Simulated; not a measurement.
# Geometry relaxation, with input and output: Rb (part 1 of 3)

Rb (Cmcm, 4 atoms in the cell), computed with DFT PBEsol, scalar-relativistic, plane waves, PAW, no spin polarisation.

The structure derives from an entry of the Crystallography Open Database. It belongs to a series of runs on one base structure; here: relaxed at 30 GPa. Figures and captions count atoms from 1; the log counts them from 0 in places.

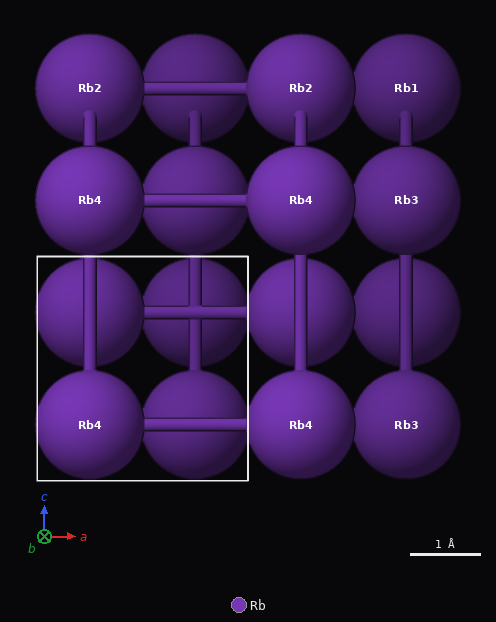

The starting structure (ball-and-stick view of the cell of the calculation, set on other vectors, repeated 2 × 1 × 2, along the b axis; atoms are numbered from 1 in the order of the input). An atom can appear more than once, as a periodic image. Near neighbours in the periodic cell (some may lie outside the picture): Rb has 6 Rb at 3.03 to 3.22 Å.

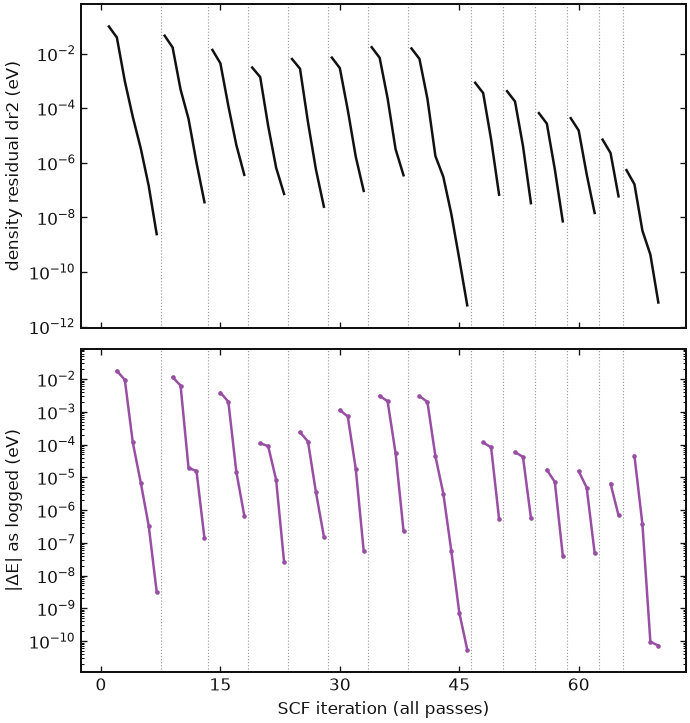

Convergence of the self-consistent field: density residual dr2 and size of the energy change against the SCF iteration. The dotted lines part the SCF passes of the relaxation: geometry steps, rejected trials and re-solves on a re-selected basis. The 14 passes take 3 to 8 iterations each, 70 in all.

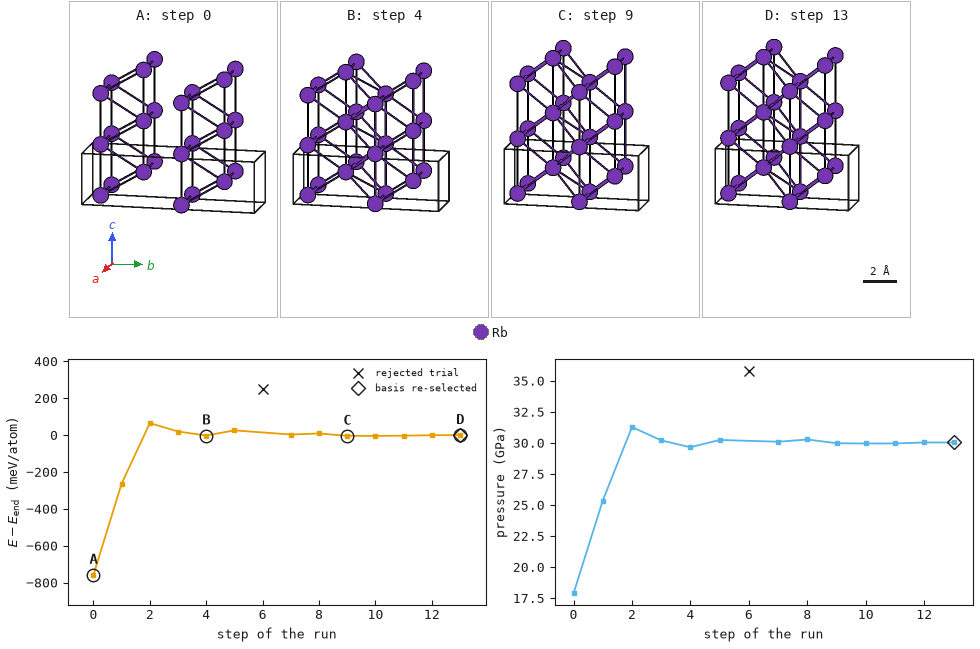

Frames of the relaxation (ball-and-stick view of the cell of the calculation, set on other vectors, repeated 2 × 1 × 3, seen slightly off an axis) above the curves, on which the letters mark them (the first geometry is step 0 here and step 1 in the log).

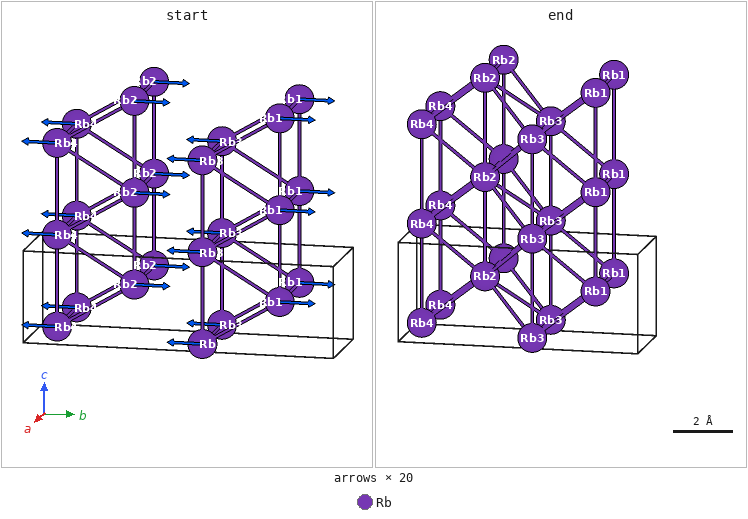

Before (left) and after (right) the relaxation, at one scale (ball-and-stick view of the cell of the calculation, set on other vectors, repeated 2 × 1 × 3, seen slightly off an axis). The blue arrows give the displacements (without the part carried along by the change of the cell), magnified 20 times. After 12 geometry steps the energy has risen by 757 meV per atom. The largest force component goes from 0.026 to 0.001 eV/Å. The pressure goes from 17.88 to 30.04 GPa. The line search rejected the trial step at point 6 (counted from 0) and went back. The largest moves relative to the cell, 0.064 Å, are those of Rb1, Rb2, Rb3 and Rb4. The drawn cell changes as follows: a 3.032 → 2.864 Å (−5.6 %), b 10.894 → 8.409 Å (−22.8 %), c 3.223 → 3.486 Å (+8.1 %); the volume changes by −21.2 %. Distances before and after: Rb1–Rb4 3.516 → 3.003 Å, Rb1–Rb3 3.157 → 2.824 Å, Rb1–Rb1 3.223 → 3.486 Å. Among the angles that change: Rb3–Rb1–Rb3 61.4° → 76.2°, Rb1–Rb1–Rb3 120.7° → 128.1°, Rb1–Rb1–Rb3 59.3° → 51.9°. The space group stays Cmcm (No. 63). A last SCF at the same geometry on a re-selected plane-wave basis shifts the energy by +0.0 meV per atom. (Atoms are counted from 1 in the order of the input.)

The input and output of the run follow.

### Input file
```yaml
crystal:
  lattice:
    - [3.2233176995, 0.0, 0.0]
    - [0.0, 3.0324799206, 0.0]
    - [0.0, 0.0, 10.8944632422]
  atoms:
    - { symbol: Rb, position: [0.25, 0.25, 0.8745746448] }
    - { symbol: Rb, position: [0.25, 0.75, 0.3745746448] }
    - { symbol: Rb, position: [0.75, 0.25, 0.6254253552] }
    - { symbol: Rb, position: [0.75, 0.75, 0.1254253552] }
basis:
  ecutwfc: 420
kpoints:
  mp_grid: { grid: [14, 14, 4] }
hamiltonian:
  xc: pbesol
scf:
  occupations: { method: gaussian, width: 0.1 }
output:
  forces: true
  stress: true
  eigenvalues: true
relax:
  adjacent_minimum: "off"
  f_tol: 0.008
  max_steps: 50
  cell: { stress_tol: 0.08, p_target: 30.0 }
```

Command:
```bash
dft run input.yaml --threads 1 --pin off --max-ram 2560MiB --backend cpu --events-out ev --progress --plain --runs-dir out
```

### The program's output
```
Engine: dft, x86_64-unknown-linux-gnu
Pseudopotentials: kind: paw
Pseudopotential: Rb, paw, valence charge 9, recommended cutoff 420 eV (normal), Rb.paw
Functional definition: PBEsol
  exchange = pbesol_x
  correlation = pbesol_c
Crystal: 4 atoms, lattice volume = 106.490 Å³
Basis set: ecut = 420 eV, 2065 PW (Γ), exchange–correlation on 48×48×150 points (8 copies of the dense FFT grid, shifted against one another)
Bands: 22, of which v1, the nominal top of the filled ones, is band 18 counted from 1 (17 counted from 0)
Symmetry: 16 space group operations
Space group: Cmcm (ITA 63), of the structure as read, at distance tolerance 4.7e-5 Å
k-points: 192 of 784
Non-local potential: Rb, projectors of the file, l = 0: 3, l = 1: 2, l = 2: 2
PAW form: soft (Blöchl's): semilocal exchange-correlation on the pseudo side does not see the compensation charge
PAW frozen core: Rb, regenerated for the run's functional, and the local potential with it (the file was generated under x = pbe(κ = 0.804, μ = 0.2195149727645171), c = pbe(β = 0.06672455060314922))
PAW one-centre angular grid: Rb, 110 points (default); XC on 64 Gauss nodes
Initial density: superposition of atomic densities (neutral atoms: chi_scale 0, normalization atom), corrected by the library's trained network
Initial wavefunctions: pseudopotential atomic-orbital guess
Functional: x = pbesol(κ = 0.804, μ = 0.12345679012345678), c = pbesol(β = 0.046)
SCF iter   1: F=—  HF=-12861.039194 eV  |F-HF|=—  |Δ(HF+E_count)|=         —  Δρ=6.45e-3  dr2=9.82e-2  ethr=1.77e-3  ⟨swp⟩=8.4  Hψ=22501  notcnv=0
preconditioner: auto → Kerker (q_TF=auto, 2.277 Å⁻¹)  [metal: Δε(μ)=0.015 eV  Ē_g=12.706 eV  σ=0.100 eV  W_gap=0.08  n_scr=22 (ndim 8)  ℏωp=19.0 eV  f_vac=0.000  D(μ)=3.84/eV (n_scr^D=28)]
SCF iter   2: F=—  HF=-12861.021274 eV  |F-HF|=—  |Δ(HF+E_count)|=   1.79e-2  Δρ=3.69e-3  dr2=3.88e-2  ethr=2.73e-4  ⟨swp⟩=1.1  Hψ=5865  notcnv=0
SCF iter   3: F=—  HF=-12861.011812 eV  |F-HF|=—  |Δ(HF+E_count)|=   9.46e-3  Δρ=7.75e-4  dr2=9.72e-4  ethr=1.08e-4  ⟨swp⟩=2.1  Hψ=6894  notcnv=0
SCF iter   4: F=—  HF=-12861.011695 eV  |F-HF|=—  |Δ(HF+E_count)|=   1.17e-4  Δρ=1.88e-4  dr2=4.80e-5  ethr=2.70e-6  ⟨swp⟩=2.5  Hψ=7524  notcnv=0
SCF iter   5: F=—  HF=-12861.011688 eV  |F-HF|=—  |Δ(HF+E_count)|=   6.87e-6  Δρ=4.56e-5  dr2=3.36e-6  ethr=1.33e-7  ⟨swp⟩=2.3  Hψ=7339  notcnv=0  defer=2
SCF iter   6: F=—  HF=-12861.011687 eV  |F-HF|=—  |Δ(HF+E_count)|=   3.30e-7  Δρ=9.40e-6  dr2=1.42e-7  ethr=9.32e-9  ⟨swp⟩=2.3  Hψ=7713  notcnv=0  defer=2
SCF iter   7: F=-12861.011687 eV  HF=-12861.011687 eV  |F-HF|=5.40e-10  |Δ(HF+E_count)|=   3.20e-9  Δρ=1.26e-6  dr2=2.43e-9  ethr=2.78e-10  ⟨swp⟩=6.3  Hψ=19898  notcnv=0
SCF 1 converged in 7 iterations: F = -12861.011687 eV  dr2 = 2.43e-9
  greatest PAW one-centre occupation: 0.976 electrons in one spin orbital (limit 2), on the Rb atom at site 3 (counted from 0), in its partial waves of l = 0
relax step   1: F+E_penalty+E_count = -12861.01168744 eV  Δ(F+E_penalty+E_count) = +0.000e0 eV  max|allowed force component| = 2.639e-2 eV/Å  Δτ_max = 0.0000 Å  P = +17.884 GPa  Ω = 106.490 Å³  (7 SCF iters, dr2 threshold 1.00e-7 eV, accepted)
Crystal: 4 atoms, lattice volume = 91.514 Å³
Basis set: ecut = 420 eV, 1757 PW (Γ), exchange–correlation on 48×48×150 points (8 copies of the dense FFT grid, shifted against one another)
Initial density: handed on by an earlier stage of this run
Initial wavefunctions: those handed on with the density
iter 1 solved again at ethr=1.23e-4 eV; its pass at ethr=3.10e-3 eV (dr2=4.42e-2 eV) is discarded
SCF iter   1: F=—  HF=-12859.048241 eV  |F-HF|=—  |Δ(HF+E_count)|=         —  Δρ=5.86e-3  dr2=4.52e-2  ethr=1.23e-4  ⟨swp⟩=1.3  Hψ=25563  notcnv=0
preconditioner: auto → Kerker (q_TF=auto, 2.335 Å⁻¹)  [metal: Δε(μ)=0.008 eV  Ē_g=13.021 eV  σ=0.100 eV  W_gap=0.04  n_scr=18 (ndim 8)  ℏωp=20.5 eV  f_vac=0.000  D(μ)=3.29/eV (n_scr^D=28)]
SCF iter   2: F=—  HF=-12859.036801 eV  |F-HF|=—  |Δ(HF+E_count)|=   1.14e-2  Δρ=3.35e-3  dr2=1.68e-2  ethr=1.23e-4  ⟨swp⟩=1.0  Hψ=4224  notcnv=0
SCF iter   3: F=—  HF=-12859.030450 eV  |F-HF|=—  |Δ(HF+E_count)|=   6.35e-3  Δρ=7.18e-4  dr2=4.82e-4  ethr=4.67e-5  ⟨swp⟩=2.0  Hψ=6949  notcnv=0
SCF iter   4: F=—  HF=-12859.030431 eV  |F-HF|=—  |Δ(HF+E_count)|=   1.93e-5  Δρ=1.88e-4  dr2=4.06e-5  ethr=1.34e-6  ⟨swp⟩=2.6  Hψ=7368  notcnv=0
SCF iter   5: F=—  HF=-12859.030415 eV  |F-HF|=—  |Δ(HF+E_count)|=   1.56e-5  Δρ=2.72e-5  dr2=1.01e-6  ethr=1.13e-7  ⟨swp⟩=2.1  Hψ=7203  notcnv=0
SCF iter   6: F=-12859.030415 eV  HF=-12859.030415 eV  |F-HF|=1.03e-8  |Δ(HF+E_count)|=   1.38e-7  Δρ=5.20e-6  dr2=3.59e-8  ethr=1.11e-9  ⟨swp⟩=7.0  Hψ=20612  notcnv=0
SCF 2 converged in 6 iterations: F = -12859.030415 eV  dr2 = 3.59e-8
  greatest PAW one-centre occupation: 0.975 electrons in one spin orbital (limit 2), on the Rb atom at site 3 (counted from 0), in its partial waves of l = 0
relax step   2: F+E_penalty+E_count = -12859.03041492 eV  Δ(F+E_penalty+E_count) = +1.981e0 eV  max|allowed force component| = 6.730e-2 eV/Å  Δτ_max = 0.0045 Å  P = +25.361 GPa  Ω = 91.514 Å³  energy of the carried Pulay correction = +3.905e-4 eV  (6 SCF iters, dr2 threshold 4.00e-7 eV, accepted)
Crystal: 4 atoms, lattice volume = 83.938 Å³
Basis set: ecut = 420 eV, 1621 PW (Γ), exchange–correlation on 48×48×150 points (8 copies of the dense FFT grid, shifted against one another)
iter 1 solved again at ethr=4.02e-5 eV; its pass at ethr=3.10e-3 eV (dr2=1.45e-2 eV) is discarded
SCF iter   1: F=—  HF=-12857.726189 eV  |F-HF|=—  |Δ(HF+E_count)|=         —  Δρ=3.76e-3  dr2=1.36e-2  ethr=4.02e-5  ⟨swp⟩=2.6  Hψ=27860  notcnv=0
preconditioner: auto → Kerker (q_TF=auto, 2.369 Å⁻¹)  [metal: Δε(μ)=0.011 eV  Ē_g=13.272 eV  σ=0.100 eV  W_gap=0.06  n_scr=18 (ndim 8)  ℏωp=21.4 eV  f_vac=0.000  D(μ)=2.48/eV (n_scr^D=18)]
SCF iter   2: F=—  HF=-12857.722306 eV  |F-HF|=—  |Δ(HF+E_count)|=   3.88e-3  Δρ=2.04e-3  dr2=4.40e-3  ethr=3.78e-5  ⟨swp⟩=1.4  Hψ=5323  notcnv=0
SCF iter   3: F=—  HF=-12857.720266 eV  |F-HF|=—  |Δ(HF+E_count)|=   2.04e-3  Δρ=3.53e-4  dr2=1.21e-4  ethr=1.22e-5  ⟨swp⟩=2.3  Hψ=7302  notcnv=0
SCF iter   4: F=—  HF=-12857.720251 eV  |F-HF|=—  |Δ(HF+E_count)|=   1.49e-5  Δρ=7.79e-5  dr2=4.52e-6  ethr=3.37e-7  ⟨swp⟩=2.8  Hψ=7201  notcnv=0
SCF iter   5: F=-12857.720250 eV  HF=-12857.720250 eV  |F-HF|=1.93e-7  |Δ(HF+E_count)|=   6.77e-7  Δρ=2.13e-5  dr2=3.61e-7  ethr=1.11e-9  ⟨swp⟩=7.0  Hψ=22826  notcnv=0
SCF 3 converged in 5 iterations: F = -12857.720250 eV  dr2 = 3.61e-7
  greatest PAW one-centre occupation: 0.974 electrons in one spin orbital (limit 2), on the Rb atom at site 3 (counted from 0), in its partial waves of l = 0
relax step   3: F+E_penalty+E_count = -12857.72025026 eV  Δ(F+E_penalty+E_count) = +1.310e0 eV  max|allowed force component| = 8.284e-3 eV/Å  Δτ_max = 0.0198 Å  P = +31.286 GPa  Ω = 83.938 Å³  energy of the carried Pulay correction = +6.116e-4 eV  (5 SCF iters, dr2 threshold 4.00e-7 eV, accepted)
Crystal: 4 atoms, lattice volume = 84.774 Å³
Basis set: ecut = 420 eV, 1627 PW (Γ), exchange–correlation on 48×48×150 points (8 copies of the dense FFT grid, shifted against one another)
iter 1 solved again at ethr=8.83e-6 eV; its pass at ethr=3.10e-3 eV (dr2=3.18e-3 eV) is discarded
SCF iter   1: F=—  HF=-12857.903172 eV  |F-HF|=—  |Δ(HF+E_count)|=         —  Δρ=2.00e-3  dr2=3.07e-3  ethr=8.83e-6  ⟨swp⟩=2.6  Hψ=30818  notcnv=0
preconditioner: auto → Kerker (q_TF=auto, 2.365 Å⁻¹)  [metal: Δε(μ)=0.016 eV  Ē_g=13.274 eV  σ=0.100 eV  W_gap=0.09  n_scr=18 (ndim 8)  ℏωp=21.3 eV  f_vac=0.000  D(μ)=2.79/eV (n_scr^D=18)]
SCF iter   2: F=—  HF=-12857.903062 eV  |F-HF|=—  |Δ(HF+E_count)|=   1.09e-4  Δρ=1.27e-3  dr2=1.38e-3  ethr=8.52e-6  ⟨swp⟩=1.0  Hψ=4224  notcnv=0
SCF iter   3: F=—  HF=-12857.902972 eV  |F-HF|=—  |Δ(HF+E_count)|=   9.03e-5  Δρ=1.54e-4  dr2=2.24e-5  ethr=3.84e-6  ⟨swp⟩=2.1  Hψ=5890  notcnv=0
SCF iter   4: F=—  HF=-12857.902964 eV  |F-HF|=—  |Δ(HF+E_count)|=   8.36e-6  Δρ=2.78e-5  dr2=6.61e-7  ethr=6.23e-8  ⟨swp⟩=2.8  Hψ=7477  notcnv=0
SCF iter   5: F=-12857.902964 eV  HF=-12857.902964 eV  |F-HF|=4.16e-8  |Δ(HF+E_count)|=   2.58e-8  Δρ=5.75e-6  dr2=7.19e-8  ethr=1.11e-9  ⟨swp⟩=6.6  Hψ=19527  notcnv=0
SCF 4 converged in 5 iterations: F = -12857.902964 eV  dr2 = 7.19e-8
```

Time and hardware: the run behind this (4 atoms in its input) took 4.9 min (wall time) on one thread of Intel Xeon Platinum 8259CL (Skylake/Cascade Lake), with a peak memory of 0.7 GiB. The host was shared, so the time is rough. The program was a development build.
